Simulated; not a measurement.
**SrVO3: exchange against strain, a fit and a prediction**

One exchange coupling of SrVO3 was computed for several values of isotropic strain. Fit a simple law to all rows but one, and predict the row left out.

Calculated with an electronic-structure code; PBEsol with U = 3.2 eV on V d; plane-wave spin-polarised DFT, collinear, PAW, exchange couplings from one run's states; PAW set soft_1.

In doubt: couplings from runs with rigid moments are approximate, which bears on exchange couplings and what follows from them.

## 1. The starting structure

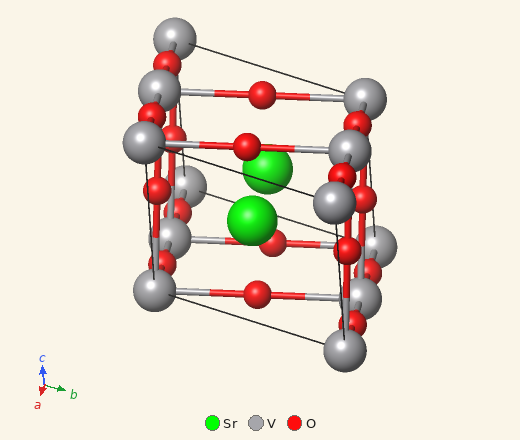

Start, viewed slightly off an axis; strontium green, vanadium grey, oxygen red. Some periodic images of atoms are drawn too.

## 2. The reference run

input.yaml

```yaml
crystal:
  lattice:
    - [7.6818, 0.0, 0.0]
    - [3.8409, 3.8409, 0.0]
    - [3.8409, 0.0, 3.8409]
  atoms:
    - { symbol: Sr, position: [0.75, 0.5, 0.5] }
    - { symbol: Sr, position: [0.25, 0.5, 0.5] }
    - { symbol: V, position: [0.0, 0.0, 0.0], spin: 0.7 }
    - { symbol: V, position: [0.5, 0.0, 0.0], spin: -0.7 }
    - { symbol: O, position: [0.25, 0.0, 0.0] }
    - { symbol: O, position: [0.75, 0.0, 0.0] }
    - { symbol: O, position: [0.75, 0.5, 0.0] }
    - { symbol: O, position: [0.25, 0.5, 0.0] }
    - { symbol: O, position: [0.75, 0.0, 0.5] }
    - { symbol: O, position: [0.25, 0.0, 0.5] }
magnetization:
  spin_polarized: true
kpoints:
  mp_grid: { grid: [4, 8, 8] }
  band_path:
    path:
      - [0.0, 0.0, 0.0]
      - [0.0, 0.5, 0.0]
      - [0.25, 0.625, 0.25]
      - [0.75, 0.75, 0.375]
      - [0.0, 0.0, 0.0]
      - [0.5, 0.5, 0.5]
      - [0.5, 0.75, 0.25]
    npoints: 11
hamiltonian:
  xc: pbesol
  hubbard:
    sites: [{ species: V, l: d, u_eff: 3.2, starting_ns: occupation_matrices }]
  pseudopotentials: { kind: paw, paw: { folder: soft_1 }, xc_functional: pbe }
scf:
  occupations: { method: fermi_dirac, width: 0.05 }
  lower_state_search: "off"
output:
  write_bands: true
  eigenstates:
    nscf_kmesh: { grid: [4, 8, 8] }
    top_band: c82
    exchange_couplings: { magnetic: [{ species: V }] }
checkpoint:
  read: ground.run
```

The run is started by

```
> dft run input.yaml --threads 4 --pin off --max-ram 8192MiB --backend cpu --events-out ev --progress --plain --runs-dir out
```

Numbers of over 12 decimals in the logs are rounded to 6 here.

What it wrote:

```text
[...]
k-point 1 ↑: bands = [... 37 lower, 10.2723, 10.3093, 10.4853, 10.7029, 11.8324, 12.0222, 13.7670, 14.0157, ... 7 higher]
  k-point 2 ↑: bands = [... 37 lower, 9.7902, 9.7977, 10.4498, 10.9159, 12.2079, 12.6512, 13.7928, 13.8525, ... 7 higher]
  k-point 77 ↓: bands = [... 37 lower, 9.5181, 9.8432, 9.8437, 11.2803, 12.7826, 12.8272, 13.4251, 13.4618, ... 7 higher]
Occupation matrices written to <dir>
[key lines of the parts left out:]
SCF converged after 11 iterations
Magnetization: -0.0000 μB (41.0000 up, 41.0000 down)
Free energy (F): -16126.804766 eV
Fermi energy:    11.616379 eV
```

Run time: 4.4 min. Hardware: 4 threads of Arm Neoverse V1, shared host; peak memory 2.2 GiB; 17 min of CPU time.

No rotation is typed; constrained moments failed or did not fit here, and the run fell back to rigid ones.

The state is antiferromagnetic, the couplings are taken by the formula for rigid moments, and E = −Σ J_ij e_i·e_j over ordered pairs of unit vectors. The series follows the V–V pairs at 3.84 Å that are the strongest in this run. The other runs scale the cell and the atoms with it by 1 + ε, without relaxing, and converge the same order anew.

## 3. The series

| strain ε (%) | J (meV) | mean-field temperature (K) | largest moment (μB) | cheapest rotation on the mesh | gap |
| --- | --- | --- | --- | --- | --- |
| -4 | -4.856 | 250 | 0.64 | not negative | none |
| -2 | -4.354 | 241 | 0.70 | not negative | open |
| -1 | -4.032 | 226 | 0.72 | not negative | open |
| 0 | -3.701 | 210 | 0.75 | not negative | open |
| +1 | ? | ? | ? | ? | ? |
| +2 | -3.042 | 176 | 0.79 | not negative | open |
| +4 | -2.457 | 146 | 0.83 | not negative | open |

The cheapest rotation is the lowest energy of a small turn of the moments; a negative one marks a state that is not the lowest by its couplings. Wanted: J at strain ε = +1 %.

## 4. The fit

J is a net of several terms, and no law is assured; as a first guess try a power of the distance, |J| ∝ d^(−n), a straight line of ln|J| against ln(1 + ε): ln|J| = a + b ln(1 + ε), with n = −b.

| x = ln(1 + ε) | y = ln\|J\| | x − x̄ | y − ȳ | fit |
| --- | --- | --- | --- | --- |
| -0.04082 | 1.580 | -0.0388 | 0.286 | 1.630 |
| -0.02020 | 1.471 | -0.0182 | 0.177 | 1.452 |
| -0.01005 | 1.394 | -0.00804 | 0.1000 | 1.364 |
| 0 | 1.309 | 0.00201 | 0.0143 | 1.277 |
| 0.01980 | 1.113 | 0.0218 | -0.182 | 1.105 |
| 0.03922 | 0.8989 | 0.0412 | -0.395 | 0.9372 |

With x̄ = -0.002009 and ȳ = 1.294, least squares gives b = Σ(x − x̄)(y − ȳ)/Σ(x − x̄)² = -8.661 and a = ȳ − b x̄ = 1.277. At x = 0.009950 the line gives y = 1.191, so J = -3.29 meV.

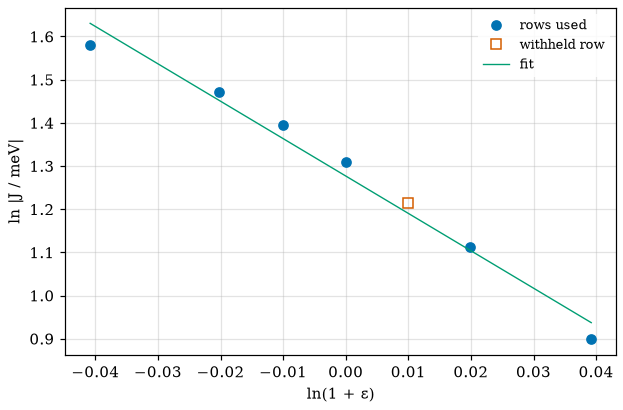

The straight-line fit, with the withheld run beside it.

## 5. What came out

- J predicted by the fit: -3.29 meV
- J of the withheld run: -3.37 meV
- mean-field temperature of the withheld run: 193 K
- largest moment of the withheld run: 0.767 μB
- its cheapest rotation and gap: not negative, open

In words: The fit predicts -3.29 meV, and the withheld run gave -3.37 meV: a miss of 2.2 %. The line holds the rows used within 6 % of J. No exponent is read from so poor a fit.

What this leaves open: Computed site moments are counted inside spheres whose size follows the cell. Couplings at rigid moments can miss size and sign. Atoms were strained with the cell and not relaxed. Temperatures are mean-field values for classical spins, which lie above the model's own transition. Against total energies, these couplings put the other orders at 33 meV («antiferro q=(0,0,1/2) +−», self-consistent 10), 49 meV («ferro +», self-consistent 15) and 21 meV («antiferro q=(0,1/2,1/2) +−», self-consistent 21) a magnetic atom above «antiferro q=(1/2,1/2,1/2) +−» (free energies at a smearing of 0.05 eV; pairs out to 10.9 Å, the last 1 Å of which moves the sums by up to 1.0e-4 meV; q in fractions of the reciprocal vectors of the smallest cell; some runs did not keep their typed orbital occupations). The cell is a database entry; whether it is the phase that this substance takes at low temperature was not checked, so the results belong to this structure alone. The program's own search for lower states was off in the run that this rests on.

[Logs and program files are shortened in this print: banners, set-up blocks, solver, clock and traceback lines can be left out without a mark of their own.]

[Logs are printed without paths, hosts, clocks, repeated set-up lines and the standing remarks that a program may print on its own settings, such as how far it seeks lower states.]

[Hosts, paths, dates, database ids (printed as entryN), source tags and the programs' standing remarks are cut or masked in the printed files.]

[Where a cell is said to come from a database of computed structures, the database is the Materials Project.]
